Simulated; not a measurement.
# Charge state 0 of Al_i (6-fold void) in AlH3 (Fd-3m), part 2 of 2

How does the lattice of AlH3 (Fd-3m) respond to Al_i (6-fold void) at charge 0, and which states lie at the filling edge? The model is a cell of 64 host atoms with 1 Al put in.

Plane-wave PAW DFT, PBEsol; relaxation and single points of a defect supercell.

So far: The starting structure; Relaxation, PBEsol.

### Step 3. Single point on the relaxed structure

Level of this step: plane-wave PAW DFT, PBEsol; single point of a neutral defect supercell on the structure relaxed with PBEsol.

Defect states can disperse in a cell of this size, so the energy is taken again at a 2×2×2 shifted mesh, on the relaxed structure. This run also reports how far each state near the gap is spread, and the spin density at the nuclei.

The sampling is now a 2×2×2 shifted mesh.

File q0_M1.point/input.yaml:

```yaml
crystal:
  checkpoint: "../q0_M1.relax.run"
  host: checkpoint
basis:
  ecutwfc: 420
  xc_grid: 2
hamiltonian:
  xc: pbesol
kpoints:
  mp_grid: { grid: [2, 2, 2], shift: [0.5, 0.5, 0.5] }
magnetization:
  spin_polarized: true
  initial_magnetization: 1
  spin_locking: { lock_magnetization: hard }
scf:
  occupations: { method: fermi_dirac, width: 0.01 }
  max_iter: 80
output:
  forces: true
  eigenvalues: true
  charged_corrections:
    epsilon: 3.61
    static_epsilon: 7.73
    defect_position: [0.25, 0.25, 0.25]
  eigenstates: { localisation: true }
  populations: true
  efg: {}
checkpoint:
  read: "../q0_M1.relax.run"
  write: "../q0_M1.point.run"
  compress: false
  write_wavefunctions: false
  write_every: 100000
```

Started as:

```
> dft run input.yaml --threads 4 --pin off --max-ram 7536MiB --backend cpu --events-out ev --progress --plain --runs-dir out
```

Numbers of over 12 decimals in the logs are rounded to 6 here.

The log of the run:

```text
[...]
crystal.checkpoint: the structure is that of <dir>, a `relax` run, at its step 14: its result, under pbesol at a charge of 0 e; 65 atoms read, 0 with a starting moment; crystal.structure_sha256 for this input is
[...]
Crystal: 65 atoms, lattice volume = 734.122 Å³
Basis set: ecut = 420 eV, 14363 PW (Γ), exchange–correlation on 128×128×128 points (8 copies of the dense FFT grid, shifted against one another)
Bands: 115, of which v1, the nominal top of the filled ones, is band 50 counted from 1 (49 counted from 0)
Symmetry: 1 space group operations
[...]
k-points: 4 of 8 (time reversal used)
[...]
Starting moments: Σ|m| = 1 μB on 65 of 65 sites; this step starts from the density that it was given
[...]
SCF iter   7: F=-9665.040952 eV  HF=-9665.040952 eV  |F-HF|=2.07e-9  |Δ(HF+E_count)|=   4.65e-8  Δρ=2.82e-7 (↑2.82e-7 ↓2.17e-7)  dr2=4.36e-9  dr2_m=9.20e-11  M=1.000 μB ∫|m|=1.043 μB  ethr=5.36e-11  ⟨swp⟩=3.8  Hψ=1872  notcnv=0
SCF 1 converged in 7 iterations: F = -9665.040952 eV  dr2 = 4.36e-9
[...]
SCF converged after 7 iterations
Stability checked in part: among states of this total moment the steps that led to this state did not find it unstable. No probe was made; neither looks for a lower state of another moment (fixed_total_moment; see scf.lower_state_search)
Magnetization: 1.0000 μB (50.0000 up, 49.0000 down)
Absolute magnetization: 1.0479 μB (∫|ρ↑−ρ↓|, with the PAW one-centre terms)
[...]
Per-site moments (μB) at R_I (Å): [(0.00112879, 0.704618), (0.00111687, 0.704567), (0.000295184, 0.706493), [... 62 left out ...]
Free energy (F): -9665.040952 eV
[...]
Internal energy: -9665.040952 eV  (E = F + TS)
E sigma→0 (E₀):  -9665.040952 eV
Fermi energy:    3.003181 (↑ 3.038617, ↓ 2.026776) eV
[...]
--- Forces (eV/Å), atoms counted from 1 ---
  atom   1  Al     0.01350510    -0.02457671     0.02485542
  atom   2  Al     0.01164822     0.02783092    -0.02239143
  [... 14 atoms left out ...]
  atom  17  H     -0.01177132    -0.01514275    -0.00620855
  [... 7 atoms left out ...]
  atom  25  H     -0.01343619    -0.00939556    -0.01358071
  [... 7 atoms left out ...]
  atom  33  H     -0.00355218    -0.01604743    -0.01068434
  [... 7 atoms left out ...]
  atom  41  H      0.00981908     0.01040556     0.01046017
  [... 3 atoms left out ...]
  atom  45  H     -0.02134107    -0.02078993     0.02038997
  [... 4 atoms left out ...]
  atom  50  H      0.00907964     0.01151105     0.00802978
  [... 3 atoms left out ...]
  atom  54  H     -0.01907761     0.01799056    -0.01940620
  [... 4 atoms left out ...]
  atom  59  H      0.01045450     0.00934504     0.01071880
  [... 3 atoms left out ...]
  atom  63  H      0.02000721    -0.02126549    -0.02210630
  [... 1 atom left out ...]
  atom  65  Al     0.00725571     0.01778622     0.01070558
  max |Σ_I F_I| component: 2.19e-5 eV/Å
--- PAW observables at the nuclei: V_zz in 10²¹ V/m², potentials from the cell's mean, atoms counted from 1 ---
  [... 32 lines on atoms farther from the defect left out ...]
  atom  17  H  V_zz =    +1.055154   η = 0.2209   by run symmetry: allowed
            electrostatic potential = -36.125993 V   contact ρ = 2.901964 e/Å³   contact ρ_s (e/Å³): all electrons -0.002236, valence -0.002272
  [... 14 lines on atoms farther from the defect left out ...]
  atom  25  H  V_zz =    +1.066282   η = 0.2141   by run symmetry: allowed
[...]
atom  33  H  V_zz =    +1.048368   η = 0.2257   by run symmetry: allowed
[...]
atom  41  H  V_zz =    +1.072933   η = 0.2933   by run symmetry: allowed
[...]
atom  45  H  V_zz =    +1.216898   η = 0.1698   by run symmetry: allowed
[...]
atom  50  H  V_zz =    +1.068083   η = 0.2989   by run symmetry: allowed
[...]
atom  54  H  V_zz =    +1.218765   η = 0.1691   by run symmetry: allowed
[...]
atom  59  H  V_zz =    +1.076218   η = 0.2895   by run symmetry: allowed
[...]
atom  63  H  V_zz =    +1.217339   η = 0.1698   by run symmetry: allowed
[...]
atom  65  Al V_zz =    -4.531746   η = 0.0019   by run symmetry: allowed
[...]
--- Band table (eV; the first three rows and the last of 8) ---
[...]
[... further k-points left out ...]
--- Löwdin populations: 65 sites ---
  site symbol       q [e]    m [muB]
     0     Al      2.3180     0.0120
     1     Al      2.3174     0.0120
  [... 14 atoms left out ...]
    16      H      1.1837    -0.0004
  [... 7 atoms left out ...]
    24      H      1.1842    -0.0003
  [... 7 atoms left out ...]
    32      H      1.1833    -0.0004
  [... 7 atoms left out ...]
    40      H      1.1922     0.0000
  [... 3 atoms left out ...]
    44      H      1.1924     0.0006
  [... 4 atoms left out ...]
    49      H      1.1921    -0.0000
  [... 3 atoms left out ...]
    53      H      1.1927     0.0006
  [... 4 atoms left out ...]
    58      H      1.1923     0.0001
  [... 3 atoms left out ...]
    62      H      1.1923     0.0005
  [... 1 atom left out ...]
    64     Al      3.0545     0.7206
  spilling = 0.014079 (of n_electrons = 99.000000)
```

Run time: 47 s. Hardware: 4 threads of Arm Neoverse V1, shared host; peak memory 2.1 GiB.

Under PBEsol at a 2×2×2 shifted mesh the largest force component on this structure is 0.04 eV/Å.

States next to the filling edge at the first k-point, on the run's own zero (eigenstates.tsv). The participation number counts the atoms that a state is spread over, of 65; bands count from 0.

| spin | band | energy (eV) | occupation | participation | largest share on | share |
| --- | --- | --- | --- | --- | --- | --- |
| down | 43 | -1.055 | 1.00 | 39.6 | Al65 | 0.05 |
| down | 44 | -0.868 | 1.00 | 36.0 | H56 | 0.07 |
| down | 45 | -0.868 | 1.00 | 36.0 | H64 | 0.06 |
| down | 46 | -0.423 | 1.00 | 38.7 | H32 | 0.04 |
| down | 47 | -0.422 | 1.00 | 38.7 | H40 | 0.03 |
| down | 48 | 0.773 | 1.00 | 5.3 | Al65 | 0.42 |
| down | 49 | 3.340 | 0.00 | 24.0 | Al65 | 0.17 |
| down | 50 | 3.362 | 0.00 | 49.7 | Al15 | 0.04 |
| down | 51 | 3.362 | 0.00 | 49.2 | Al14 | 0.05 |
| down | 52 | 3.677 | 0.00 | 33.2 | Al65 | 0.12 |
| down | 53 | 3.681 | 0.00 | 34.5 | Al1 | 0.05 |
| up | 44 | -0.877 | 1.00 | 35.9 | H56 | 0.07 |
| up | 45 | -0.876 | 1.00 | 35.9 | H64 | 0.06 |
| up | 46 | -0.431 | 1.00 | 38.6 | H32 | 0.04 |
| up | 47 | -0.431 | 1.00 | 38.6 | H40 | 0.03 |
| up | 48 | 0.471 | 1.00 | 5.9 | Al65 | 0.39 |
| up | 49 | 2.754 | 1.00 | 7.1 | Al65 | 0.35 |
| up | 50 | 3.328 | 0.00 | 49.3 | Al15 | 0.04 |
| up | 51 | 3.329 | 0.00 | 49.3 | Al14 | 0.05 |
| up | 52 | 3.568 | 0.00 | 44.1 | Al16 | 0.06 |
| up | 53 | 3.653 | 0.00 | 34.5 | Al2 | 0.05 |
| up | 54 | 3.672 | 0.00 | 47.5 | Al6 | 0.05 |

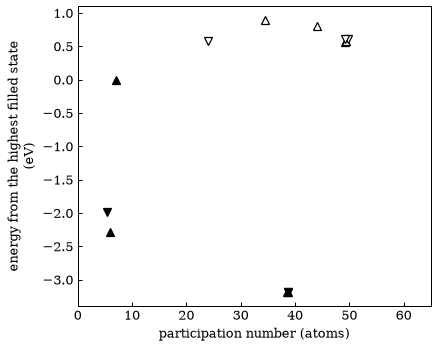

States next to the filling edge at the first k-point: energy against spread. Filled marks are occupied, open marks empty; triangles up and down are the spins.

Under PBEsol at the first k-point of a 2×2×2 shifted mesh, the highest filled state is spin up, spread over 7 of 65 atoms, and the lowest empty one, 0.57 eV above it, is spin up, spread over 49 of 65 atoms.

Löwdin populations of the atoms near the centre, and their excess over far atoms of the same element, which can also hold differences between inequivalent host sites (the log counts sites from 0):

| atom | distance from the centre (Å) | electrons | excess |
| --- | --- | --- | --- |
| Al65 | 1.48 | 3.055 | 0.744 |
| H59 | 2.74 | 1.192 | -0.008 |
| H45 | 2.74 | 1.192 | -0.008 |
| H41 | 2.75 | 1.192 | -0.008 |
| H50 | 2.75 | 1.192 | -0.008 |
| H54 | 2.75 | 1.193 | -0.007 |
| H63 | 2.75 | 1.192 | -0.008 |
| H33 | 3.12 | 1.183 | -0.017 |

The largest moments in the atoms' spheres: Al65 0.08, H33 0.00, H17 0.00, H25 0.00, Al15 0.00, Al13 0.00 μB.

Isotropic hyperfine couplings from the contact spin densities (Fermi contact term with core polarisation, no dipolar part), the largest:

| atom | isotope | distance from the centre (Å) | contact spin density (e/Å³) | A (MHz) |
| --- | --- | --- | --- | --- |
| Al15 | 27Al | 3.78 | 0.505 | 87.2 |
| Al13 | 27Al | 3.77 | 0.500 | 86.3 |
| Al14 | 27Al | 3.77 | 0.490 | 84.6 |
| Al65 | 27Al | 1.48 | -0.189 | -32.6 |
| Al16 | 27Al | 5.87 | 0.131 | 22.7 |
| Al7 | 27Al | 3.76 | 0.0942 | 16.3 |
| Al5 | 27Al | 3.77 | 0.0930 | 16.1 |
| Al11 | 27Al | 3.76 | 0.0916 | 15.8 |
| Al1 | 27Al | 3.76 | 0.0891 | 15.4 |
| Al10 | 27Al | 3.77 | 0.0886 | 15.3 |

### Step 4. What came out

* charge: 0
* total moment: 1.00 μB, locked in the input
* energy gained in the first finished relaxation of this state as set up: 0.79 eV, from the start as set up
* largest displacement from the places given at the start: 1.48 Å
* neighbours of Al65: H 2.26, H 2.27, H 2.27, H 2.31, H 2.31, H 2.33 Å
* highest filled state at the first k-point: spin up, spread over 7 of 65 atoms
* lowest empty state at the first k-point: 0.57 eV above it, spin up, spread over 49 of 65 atoms
* largest contact hyperfine coupling: 87 MHz (27Al, Al15)

At charge 0 the cell relaxes by 0.79 eV from its start (a figure that depends in part on that start) in its first finished relaxation; after the last one (PBEsol) atoms stand up to 1.48 Å from the places given at the start; at the first k-point the highest filled state is spread over 7 of 65 atoms and the lowest empty one lies 0.57 eV above it. The energy fell by 0.789 eV from the randomly displaced start; against the sites as typed, Al65 ends farthest off, by 1.48 Å. Al65 ends 1.48 Å from where it was put, so the defect's name tells the start alone. Keep in mind: PBEsol makes the gap too small and tends to spread out bound carriers.

[Logs are printed without paths, hosts, clocks, repeated set-up lines and the standing remarks that a program may print on its own settings, such as how far it seeks lower states.]

[Hosts, paths, dates, database ids (printed as entryN), source tags and the programs' standing remarks are cut or masked in the printed files.]

[A defect's name tells the site on which it was built; relaxed atoms can leave that site.]

[For some hosts the program warned that the k-mesh of the response run may be too coarse for force constants and the static dielectric constant; such warnings are not shown here.]
